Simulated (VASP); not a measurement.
## Run report: LiBi, single-point calculation

- system: LiBi (2 atoms in the cell)
- method: Kohn-Sham DFT of a periodic cell, PBE, VASP PAW PBE potentials, recommended, no spin polarisation (VASP 6.6.1)

The structure derives from a Materials Project entry. It belongs to a series of runs on one base structure; here: grid = ENCUT=450 k=7x7x6 ISMEAR=1 SIGMA=0.02 PREC=Accurate EDIFF=1e-06 LREAL=False ADDGRID=False LASPH=True.

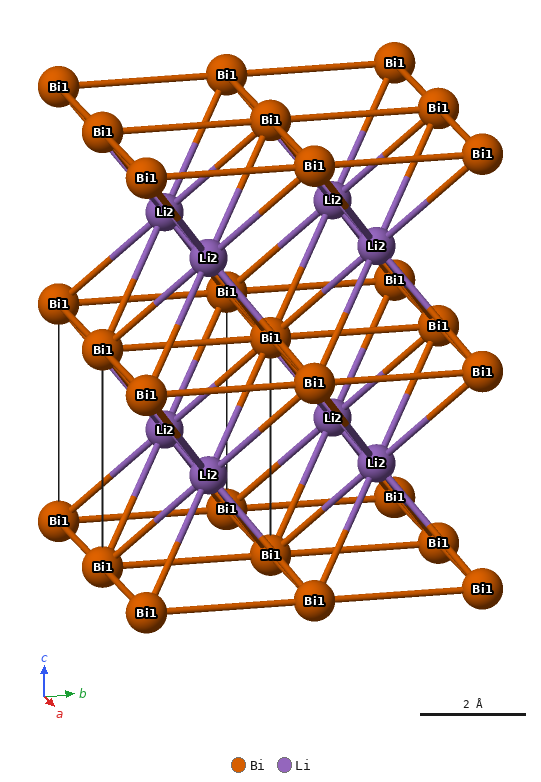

*The structure as given in the input (ball-and-stick view of the cell of the calculation, repeated 2 × 2 × 2, seen slightly off an axis; atoms are numbered from 1 in the order of the input).*

**INCAR**
```
SYSTEM = LiBi
PREC = Accurate
ENCUT = 450
EDIFF = 1E-6
ISMEAR = 1
SIGMA = 0.02
LREAL = .False.
LASPH = .True.
NELM = 100
ALGO = Normal
ISIF = 2
LWAVE = .False.
LCHARG = .False.
GGA = PE
ADDGRID = .False.
```

**KPOINTS**
```
regular mesh
0
Gamma
  7 7 6
  0 0 0
```

**POSCAR**
```
LiBi
1.0
    3.3205900300      0.0000000000      0.0000000000
    0.0000000000      3.3205900300      0.0000000000
    0.0000000000      0.0000000000      4.3197881600
Bi Li
1 1
Direct
    0.0000000000      0.0000000000      0.0000000000
    0.5000000000      0.5000000000      0.5000000000
```

Run as:
```bash
cat potpaw_PBE.64/Bi_d/POTCAR potpaw_PBE.64/Li_sv/POTCAR > POTCAR
mpirun -np 1 vasp_std > vasp.out
```

**OSZICAR**
```
N       E                     dE             d eps       ncg     rms          rms(c)
DAV:   1     0.129860264803E+03    0.12986E+03   -0.88424E+03  1040   0.141E+03
DAV:   2     0.350561480074E+01   -0.12635E+03   -0.12453E+03  1105   0.359E+02
DAV:   3    -0.627240794100E+01   -0.97780E+01   -0.97175E+01  1952   0.959E+01
DAV:   4    -0.661830427234E+01   -0.34590E+00   -0.34512E+00  1328   0.131E+01
DAV:   5    -0.663575718576E+01   -0.17453E-01   -0.17448E-01  1621   0.275E+00    0.112E+00
DAV:   6    -0.661443857949E+01    0.21319E-01   -0.28908E-02  1314   0.250E+00    0.615E-01
DAV:   7    -0.660951337789E+01    0.49252E-02   -0.17208E-02  1497   0.178E+00    0.131E-01
DAV:   8    -0.660935807127E+01    0.15531E-03   -0.16187E-03  1455   0.524E-01    0.234E-02
DAV:   9    -0.660936539229E+01   -0.73210E-05   -0.10462E-04  1481   0.982E-02    0.141E-02
DAV:  10    -0.660936364085E+01    0.17514E-05   -0.74983E-06  1391   0.306E-02    0.200E-03
DAV:  11    -0.660936468310E+01   -0.10422E-05   -0.96706E-07   915   0.136E-02    0.123E-03
DAV:  12    -0.660936431517E+01    0.36793E-06   -0.14414E-07   715   0.540E-03
   1 F= -.66093643E+01 E0= -.66092687E+01  d E =-.286822E-03
```

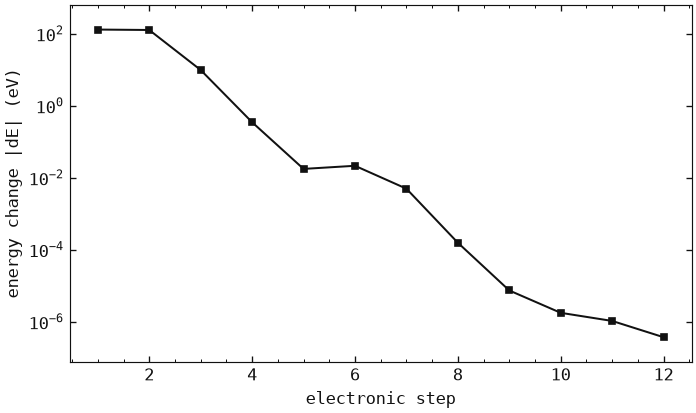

*Convergence of the self-consistent field: energy change |dE| against the electronic step.*

It takes 12 electronic steps.

**Parts of OUTCAR**
```
SYSTEM = LiBi
   PREC = Accurate
   ENCUT = 450
   EDIFF = 1E-6
   ISMEAR = 1
   LREAL = .False.
   LASPH = .True.
   NELM = 100
   ISIF = 2
   GGA = PE

 Found     40 irreducible k-points:

 Following reciprocal coordinates:
            Coordinates               Weight
  0.000000  0.000000  0.000000      1.000000
  0.142857  0.000000  0.000000      4.000000
  0.285714  0.000000  0.000000      4.000000
  0.428571  0.000000  0.000000      4.000000
  0.142857  0.142857  0.000000      4.000000
  0.285714  0.142857  0.000000      8.000000
   k-points           NKPTS =     40   k-points in BZ     NKDIM =     40   number of bands    NBANDS=     13
   number of dos      NEDOS =    301   number of ions     NIONS =      2
   total plane-waves  NPLWV =  17280
   dimension x,y,z NGX =    24 NGY =   24 NGZ =   30
   dimension x,y,z NGXF=    48 NGYF=   48 NGZF=   60
   ions per type =               1   1
   NGX,Y,Z   is equivalent  to a cutoff of  12.02, 12.02, 11.55 a.u.
   NGXF,Y,Z  is equivalent  to a cutoff of  24.03, 24.03, 23.09 a.u.
 SYSTEM =  LiBi
   PREC   = accura    normal or accurate (medium, high low for compatibility)
   ISTART =      0    job   : 0-new  1-cont  2-samecut
   ICHARG =      2    charge: 1-file 2-atom 10-const
   ISPIN  =      1    spin polarized calculation?
   LNONCOLLINEAR =      F non collinear calculations
   LSORBIT =      F    spin-orbit coupling
   LASPH  =      T    aspherical Exc in radial PAW
   ENCUT  =  450.0 eV  33.07 Ry    5.75 a.u.   5.74  5.74  7.47*2*pi/ulx,y,z
   NELM   =    100;   NELMIN=  2; NELMDL= -5     # of ELM steps
   EDIFF  = 0.1E-05   stopping-criterion for ELM
   LREAL  =      F    real-space projection
   EDIFFG = 0.1E-04   stopping-criterion for IOM
   NSW    =      0    number of steps for IOM
   IBRION =     -1    ionic relax: 0-MD 1-quasi-New 2-CG
   NFREE  =      0    steps in history (QN), initial steepest desc. (CG)
   ISIF   =      2    stress and relaxation
   ISYM   =      2    0-nonsym 1-usesym 2-fastsym
   POTIM  = 0.5000    time-step for ionic-motion
   TEBEG  =    0.0;   TEEND  =   0.0 temperature during run
   PSTRESS=    0.0 pullay stress
   NELECT =      18.0000    total number of electrons
   NUPDOWN=      -1.0000    fix difference up-down
   EMIN   =  10.00;   EMAX   =-10.00  energy-range for DOS
   EFERMI =   0.00;   METHOD = LEGACY
   ISMEAR =     1;   SIGMA  =   0.02  broadening in eV -4-tet -1-fermi 0-gaus
   EFERMI_NEDOS =   21; number of points for ismear=-14 and -15
   IALGO  =     38    algorithm
   IMIX   =      4    mixing-type and parameters
     AMIX     =   0.40;   BMIX     =  1.00
     AMIX_MAG =   1.60;   BMIX_MAG =  1.00
  volume/ion in A,a.u.               =      23.82       160.72
  Fermi-wavevector in a.u.,A,eV,Ry     =   1.183590  2.236661 19.060206  1.400886
  Thomas-Fermi vector in A             =   2.319821
   LORBIT       =      0    0 simple, 1 ext, 2 COOP (PROOUT), +10 PAW based schemes
   GGA     = PE    functional components
   LHFCALC =     F    Hartree Fock is set to
   AEXX    =    0.0000 exact exchange contribution
   IVDW    =     0    specifies the selected vdW correction
   LEPSILON=     F    determine dielectric tensor
   LRPA    =     F    only Hartree local field effects (RPA)
 non-spin polarized calculation
 Methfessel and Paxton  Order N= 1 SIGMA  =   0.02
  energy-cutoff  :      450.00
  volume of cell :       47.63
 maximum number of plane-waves:      1046
 NGX is ok and might be reduce to    24
   NGX = 11   NGY = 11   NGZ = 15

 number of electron      18.0000003 magnetization

 Free energy of the ion-electron system (eV)
  ---------------------------------------------------
  ext. energy  EPLUGINS =         0.00000000
  ---------------------------------------------------
  free energy    TOTEN  =        -6.60936432 eV

  energy without entropy =       -6.60907749  energy(sigma->0) =       -6.60926871

 E-fermi :   5.7304     XC(G=0):  -9.2693     alpha+bet :-11.3422

 val. band max:        5.7274101723   @ k =   0.4286   0.2857   0.1667
 cond. band min:       5.8670367006   @ k =   0.4286   0.0000   0.0000
 fundamental gap:      0.1396265284
 Fermi energy:         5.7304010752

 k-point     1 :       0.0000    0.0000    0.0000
  band No.  band energies     occupation
      1     -41.3947      2.00000
      2     -17.1713      2.00000
      3     -16.9805      2.00000
      4     -16.9160      2.00000
      5     -16.8910      2.00000
      6     -16.8910      2.00000
      7      -6.7661      2.00000
      8       3.7495      2.00000
      9       7.1811      0.00000
     10       8.3517      0.00000
     11       8.3517      0.00000
     12      12.2391      0.00000
     13      12.6986      0.00000

 k-point     2 :       0.1429    0.0000    0.0000
  band No.  band energies     occupation
      1     -41.3942      2.00000
      2     -17.1409      2.00000
      3     -16.9645      2.00000
      4     -16.9293      2.00000
      5     -16.9064      2.00000
      6     -16.8897      2.00000
      7      -6.5323      2.00000
      8       4.0413      2.00000
      9       6.0038     -0.00000
     10       7.4316      0.00000
     11       8.6419      0.00000
     12      12.5810      0.00000
     13      14.5350      0.00000

 k-point     3 :       0.2857    0.0000    0.0000
  band No.  band energies     occupation
      1     -41.3932      2.00000
      2     -17.0905      2.00000
      3     -16.9589      2.00000
      4     -16.9409      2.00000
      5     -16.9104      2.00000
      6     -16.8868      2.00000
      7      -5.8876      2.00000
      8       3.1001      2.00000
      9       4.8556      2.00000
     10       7.8227      0.00000
     11       9.4355      0.00000
     12      11.9903      0.00000
     13      12.5388      0.00000

 k-point     4 :       0.4286    0.0000    0.0000
  band No.  band energies     occupation
      1     -41.3924      2.00000
      2     -17.0665      2.00000
      3     -16.9825      2.00000
      4     -16.9683      2.00000
      5     -16.8845      2.00000
      6     -16.8506      2.00000
      7      -5.1528      2.00000
      8       1.1305      2.00000
      9       5.8670     -0.00000
     10       8.3326      0.00000
     11      10.0346      0.00000
     12      10.3652      0.00000
     13      11.5294      0.00000

 k-point     5 :       0.1429    0.1429    0.0000
  band No.  band energies     occupation
      1     -41.3938      2.00000
      2     -17.1057      2.00000
      3     -16.9534      2.00000
      4     -16.9428      2.00000
      5     -16.9057      2.00000
      6     -16.9044      2.00000
      7      -6.2985      2.00000
      8       4.3318      2.00000
      9       6.1628      0.00000
     10       6.3388      0.00000
     11       7.7275      0.00000
     12      14.1094      0.00000
     13      14.5562      0.00000

 k-point     6 :       0.2857    0.1429    0.0000
  band No.  band energies     occupation
      1     -41.3928      2.00000
      2     -17.0460      2.00000
      3     -16.9745      2.00000
      4     -16.9392      2.00000
      5     -16.9076      2.00000
      6     -16.9018      2.00000
      7      -5.6525      2.00000
      8       3.3430      2.00000
      9       5.1423      2.00000
     10       6.8694      0.00000
     11       8.2640      0.00000
     12      12.1177      0.00000
     13      12.9719      0.00000

 [... further k-points ...]

------------------------ aborting loop because EDIFF is reached ----------------------------------------

  FORCE on cell =-STRESS in cart. coord.  units (eV):
  Direction    XX          YY          ZZ          XY          YZ          ZX
  --------------------------------------------------------------------------------------
  -------------------------------------------------------------------------------------
  Total        0.1754895      0.1754895     -0.1340816      0.0000000      0.0000000      0.0000000
  in kB        5.9029436      5.9029436     -4.5101065      0.0000000      0.0000000      0.0000000
  external PRESSURE =       2.4319269 kB  Pullay stress =       0.0000000 kB

 VOLUME and BASIS-vectors are now :
 -----------------------------------------------------------------------------
  energy-cutoff  :      450.00
  volume of cell :       47.63
      direct lattice vectors                 reciprocal lattice vectors
     3.320590030  0.000000000  0.000000000     0.301151299  0.000000000  0.000000000
     0.000000000  3.320590030  0.000000000     0.000000000  0.301151299  0.000000000
     0.000000000  0.000000000  4.319788160     0.000000000  0.000000000  0.231492833

 POSITION                                       TOTAL-FORCE (eV/Angst)
 -----------------------------------------------------------------------------------
      0.00000      0.00000      0.00000         0.000000      0.000000      0.000000
      1.66030      1.66030      2.15989         0.000000      0.000000      0.000000
 -----------------------------------------------------------------------------------
    total drift:                                0.000000      0.000000      0.000000

  FREE ENERGIE OF THE ION-ELECTRON SYSTEM (eV)
  ---------------------------------------------------
  free  energy   TOTEN  =        -6.6093643152 eV

  energy  without entropy=       -6.6090774931  energy(sigma->0) =       -6.60926871
```

**CONTCAR**
```
LiBi
   1.00000000000000
     3.3205900300000000    0.0000000000000000    0.0000000000000000
     0.0000000000000000    3.3205900300000000    0.0000000000000000
     0.0000000000000000    0.0000000000000000    4.3197881599999999
  Bi              Li
     1     1
Direct
     0.0000000000000000    0.0000000000000000    0.0000000000000000
     0.5000000000000000    0.5000000000000000    0.5000000000000000

  0.00000000E+00  0.00000000E+00  0.00000000E+00
  0.00000000E+00  0.00000000E+00  0.00000000E+00
```

**Key numbers**

| quantity | value |
| --- | --- |
| outcome | converged |
| space group (tolerance 0.01 Å) | P4/mmm (123) |
| electrons treated | 18 |
| free energy | −6.6094 eV |
| Fermi energy | 5.730 eV |
| gap on the k-point mesh | none (metallic) |
| pressure | 0.24 GPa |
| largest force (length of the vector) | under 0.001 eV/Å |
| hardware | 1 thread of Intel Xeon (Granite Rapids), 64 GiB of memory available, shared host |
| wall time | 12 s |
| peak memory | 0.15 GiB |

**Notes**

Settings chosen away from the usual ones: grid = ENCUT=450 k=7x7x6 ISMEAR=1 SIGMA=0.02 PREC=Accurate EDIFF=1e-06 LREAL=False ADDGRID=False LASPH=True. The settings depart from the standard set-up of this series, which can bear on the numbers. Spin–orbit coupling is left out, which matters for Bi.
